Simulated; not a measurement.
## Geometry relaxation, with input and output: SiHCl3

The run: geometry relaxation of SiHCl3. Method and program: RKS PBE0-D4/def2-TZVP.

Figures and captions count atoms from 1; the log counts them from 0 in places.

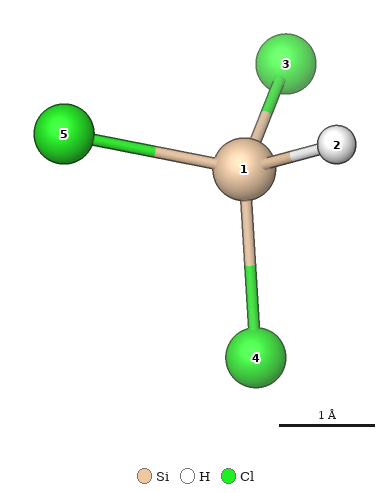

Fig. 1: The starting structure (ball-and-stick view, seen at a tilt; atoms are numbered from 1 in the order of the input). Bond lengths as drawn: Cl–Si 2.02 to 2.07 Å and H–Si 1.46 Å.

### Input
```yaml
crystal:
  periodic: [false, false, false]
  atoms:
    - {symbol: Si, position_ang: [-0.269905, 0.549003, -1.318361]}
    - {symbol: H, position_ang: [1.189371, 0.618872, -1.399927]}
    - {symbol: Cl, position_ang: [-1.091831, 0.935167, -3.131070]}
    - {symbol: Cl, position_ang: [-0.834634, -1.369319, -0.800261]}
    - {symbol: Cl, position_ang: [-1.018969, 1.823032, 0.061327]}
basis:
  gaussian: {orbitals: def2-TZVP}
hamiltonian: {xc: pbe0, dispersion: d4}
relax: {f_tol: 0.005, max_steps: 200}
```

Launched with:
```bash
dft run in.yaml --threads 8 --pin off --events-out ev --progress --plain --max-ram 19148MiB
```

### What the program printed
```
Functional definition: PBE0
  name "PBE0"
  cite "Adamo & Barone, J. Chem. Phys. 110, 6158 (1999) doi:10.1063/1.478522"
  cite "Perdew, Burke & Ernzerhof, Phys. Rev. Lett. 77, 3865 (1996) doi:10.1103/PhysRevLett.77.3865"
  parent pbe
  parameter a = 0.25
  parameter kappa = 0.804
  parameter beta = 0.06672455060314922
  exchange = (1 - a)*pbe_x(kappa = kappa, mu = beta*pi^2/3) + a*exact_x
  correlation = pbe_c(beta = beta)
1116 factors; their error is unknown
mean field evaluation 1: about -45451.3052 eV, gradient 1.5e1 eV
mean field evaluation 2: about -45451.5410 eV, gradient 1.2e1 eV
mean field evaluation 4: about -45451.7791 eV, gradient 9.5e-1 eV
mean field evaluation 8: about -45451.9269 eV, gradient 1.4e-1 eV
mean field -45451.92689425 eV, -1670.3275049412 hartree, gradient 3.3e-5 eV, S^2 0.000000; 0 other end points of the search recorded, 0 dependent functions left out
the calculation of the forces begins
reference -45451.92692208 eV, -1670.3275059637 hartree; 33, 33 occupied and 121, 121 virtual orbitals, 1116 factors
relax step   1: F+E_penalty+E_count = -45452.08631841 eV  Δ(F+E_penalty+E_count) = +0.000e0 eV  max|allowed force component| = 8.082e-1 eV/Å  Δτ_max = 0.0000 Å  (24 SCF iters, accepted)
these checks for a lower state are left out or cut short: starts, cluster_reference, orbital_swaps, neighbouring_geometries, increment
1116 factors; their error is unknown
mean field evaluation 16: about -45451.7654 eV, gradient 3.6e0 eV
mean field -45451.94529717 eV, -1670.3281812359 hartree, gradient 8.6e-5 eV, S^2 0.000000; 0 other end points of the search recorded, 0 dependent functions left out
the calculation of the forces begins
reference -45451.94532506 eV, -1670.3281822607 hartree; 33, 33 occupied and 121, 121 virtual orbitals, 1116 factors
relax step   2: F+E_penalty+E_count = -45452.10413898 eV  Δ(F+E_penalty+E_count) = -1.782e-2 eV  max|allowed force component| = 1.741e-1 eV/Å  Δτ_max = 0.0511 Å  (24 SCF iters, accepted)
these checks for a lower state are left out or cut short: starts, cluster_reference, orbital_swaps, neighbouring_geometries, increment
1116 factors; their error is unknown
mean field -45451.94884974 eV, -1670.3283117905 hartree, gradient 6.3e-5 eV, S^2 0.000000; 0 other end points of the search recorded, 0 dependent functions left out
the calculation of the forces begins
reference -45451.94887757 eV, -1670.3283128133 hartree; 33, 33 occupied and 121, 121 virtual orbitals, 1116 factors
relax step   3: F+E_penalty+E_count = -45452.10810693 eV  Δ(F+E_penalty+E_count) = -3.968e-3 eV  max|allowed force component| = 3.623e-2 eV/Å  Δτ_max = 0.0225 Å  (24 SCF iters, accepted)
these checks for a lower state are left out or cut short: starts, cluster_reference, orbital_swaps, neighbouring_geometries, increment
1116 factors; their error is unknown
mean field -45451.94886081 eV, -1670.3283121974 hartree, gradient 3.6e-5 eV, S^2 0.000000; 0 other end points of the search recorded, 0 dependent functions left out
the calculation of the forces begins
reference -45451.94888864 eV, -1670.3283132202 hartree; 33, 33 occupied and 121, 121 virtual orbitals, 1116 factors
relax step   4: F+E_penalty+E_count = -45452.10812832 eV  Δ(F+E_penalty+E_count) = -2.139e-5 eV  max|allowed force component| = 2.307e-2 eV/Å  Δτ_max = 0.0006 Å  (18 SCF iters, accepted)
these checks for a lower state are left out or cut short: starts, cluster_reference, orbital_swaps, neighbouring_geometries, increment
1116 factors; their error is unknown
mean field evaluation 32: about -45451.9489 eV, gradient 8.7e-6 eV
mean field -45451.94887076 eV, -1670.3283125628 hartree, gradient 5.1e-5 eV, S^2 0.000000; 0 other end points of the search recorded, 0 dependent functions left out
the calculation of the forces begins
reference -45451.94889859 eV, -1670.3283135857 hartree; 33, 33 occupied and 121, 121 virtual orbitals, 1116 factors
relax step   5: F+E_penalty+E_count = -45452.10814255 eV  Δ(F+E_penalty+E_count) = -1.423e-5 eV  max|allowed force component| = 8.366e-4 eV/Å  Δτ_max = 0.0011 Å  (19 SCF iters, accepted)
```

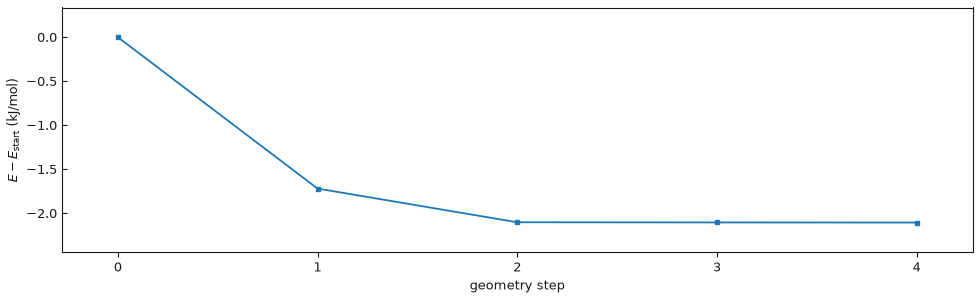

Fig. 2: Progress of the relaxation, step by step (the first geometry is step 0 here and step 1 in the log).

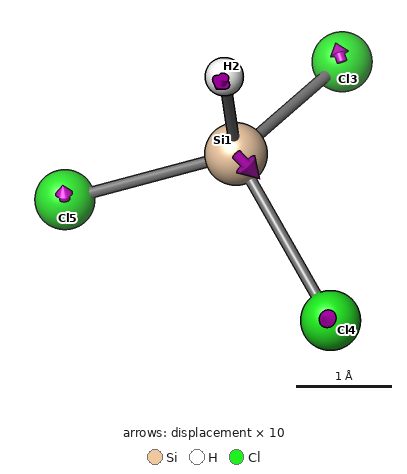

Fig. 3: The starting structure with the displacements as pink arrows, magnified 10 times (ball-and-stick view, seen at a tilt). The two geometries are laid on each other by the best rigid fit. The energy falls by 2.11 kJ/mol in 4 geometry steps. The largest force component goes from 0.81 to 0.00084 eV/Å. Si1 moves most after the best rigid fit: 0.039 Å. By element the largest moves are Si 0.039 Å, H 0.023 Å, Cl 0.022 Å. Among the contacts that change: Si1–Cl4 2.066 → 2.030 Å, Si1–Cl5 2.022 → 2.030 Å, Si1–H2 1.463 → 1.469 Å. Among the angles that change: H2–Si1–Cl5 112.2° → 109.4°, Cl3–Si1–Cl4 106.9° → 109.5°. (Atoms are counted from 1 in the order of the input.)

```
1116 factors; their error is unknown
mean field -45451.94887076 eV, -1670.3283125628 hartree, gradient 5.1e-5 eV, S^2 0.000000; 1 other end points of the search recorded, 0 dependent functions left out
the calculation of the forces begins
reference -45451.94889859 eV, -1670.3283135857 hartree; 33, 33 occupied and 121, 121 virtual orbitals, 1116 factors
Total energy: -45452.10817039 eV, -1670.3341667163 hartree
Atom 0 at    -0.293993     0.519223    -1.322687 Å, force    -0.000443    -0.000837    -0.000176 eV/Å
Atom 1 at     1.169998     0.622495    -1.388963 Å, force    -0.000111    -0.000006    -0.000007 eV/Å
Atom 2 at    -1.085063     0.954556    -3.140476 Å, force     0.000226     0.000050     0.000486 eV/Å
Atom 3 at    -0.814816    -1.369393    -0.792013 Å, force     0.000305     0.000810    -0.000156 eV/Å
Atom 4 at    -1.002094     1.829875     0.055847 Å, force     0.000024    -0.000018    -0.000146 eV/Å
Dipole moment:     0.161284     0.011440    -0.007286 e Å
```

### Trajectory as extended XYZ (Å, eV, eV/Å), 5 frames, from step=1 to step=5
```
5
Properties=species:S:1:pos:R:3:forces:R:3 step=1 energy=-45452.08632
Si   -0.2699    0.5490   -1.3184   -0.4690  -0.8082   0.0366
H     1.1894    0.6189   -1.3999    0.0996   0.0778   0.0463
Cl   -1.0918    0.9352   -3.1311    0.0541   0.1144  -0.0544
Cl   -0.8346   -1.3693   -0.8003    0.2442   0.4995  -0.0814
Cl   -1.0190    1.8230    0.0613    0.0712   0.1165   0.0529
5
Properties=species:S:1:pos:R:3:forces:R:3 step=2 energy=-45452.10414
Si   -0.3058    0.5137   -1.3269    0.0783  -0.0694   0.0232
H     1.1568    0.6225   -1.3848    0.0285  -0.0251  -0.0293
Cl   -1.0798    0.9720   -3.1488   -0.0199  -0.0785   0.0672
Cl   -0.8039   -1.3846   -0.7786   -0.0183   0.1741  -0.0906
Cl   -0.9933    1.8332    0.0508   -0.0686  -0.0011   0.0295
5
Properties=species:S:1:pos:R:3:forces:R:3 step=3 energy=-45452.10811
Si   -0.2937    0.5191   -1.3228   -0.0358  -0.0022   0.0021
H     1.1684    0.6222   -1.3889    0.0362   0.0024  -0.0020
Cl   -1.0847    0.9550   -3.1406    0.0002  -0.0017   0.0015
Cl   -0.8142   -1.3696   -0.7917   -0.0004   0.0023  -0.0015
Cl   -1.0017    1.8300    0.0557   -0.0002  -0.0008  -0.0001
5
Properties=species:S:1:pos:R:3:forces:R:3 step=4 energy=-45452.10813
Si   -0.2939    0.5192   -1.3227   -0.0206  -0.0013   0.0010
H     1.1689    0.6223   -1.3889    0.0231   0.0018  -0.0010
Cl   -1.0848    0.9547   -3.1404   -0.0009   0.0001  -0.0011
Cl   -0.8144   -1.3694   -0.7920   -0.0009  -0.0013   0.0003
Cl   -1.0018    1.8299    0.0558   -0.0007   0.0006   0.0009
5
Properties=species:S:1:pos:R:3:forces:R:3 step=5 energy=-45452.10814
Si   -0.2940    0.5192   -1.3227   -0.0004  -0.0008  -0.0002
H     1.1700    0.6225   -1.3890   -0.0001   0.0000   0.0000
Cl   -1.0851    0.9546   -3.1405    0.0002   0.0001   0.0005
Cl   -0.8148   -1.3694   -0.7920    0.0003   0.0008  -0.0002
Cl   -1.0021    1.8299    0.0558    0.0000   0.0000  -0.0001
```

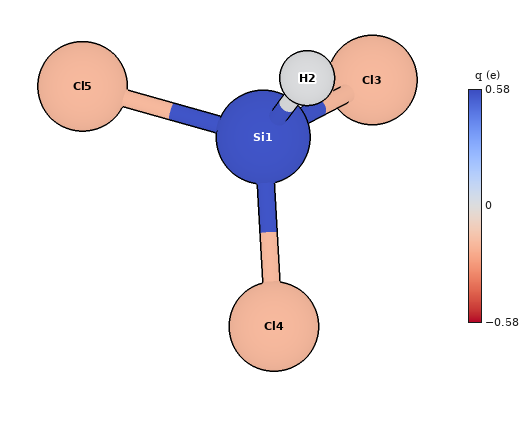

Fig. 4: Mulliken charges, as the colour of each atom (ball-and-stick view, seen at a tilt; atoms are numbered from 1 in the order of the input; Mulliken charges depend strongly on the basis). By element: Si +0.55, H +0.01 and Cl −0.19 e.

### Summary

| quantity | value |
| --- | --- |
| outcome | converged |
| total energy | −45452.1082 eV |
| mean-field energy | −45451.9489 eV |
| dispersion energy | −0.1593 eV |
| SCF solution under orbital rotations | stable |
| largest force (length of the vector) at the end | 0.001 eV/Å |
| dipole moment | 0.78 D |
| hardware | 8 threads of Arm Neoverse V2, 23 GiB of memory available, shared host |
| wall time | 4.6 s (CPU time 31 s) |
| peak memory | 0.64 GiB |
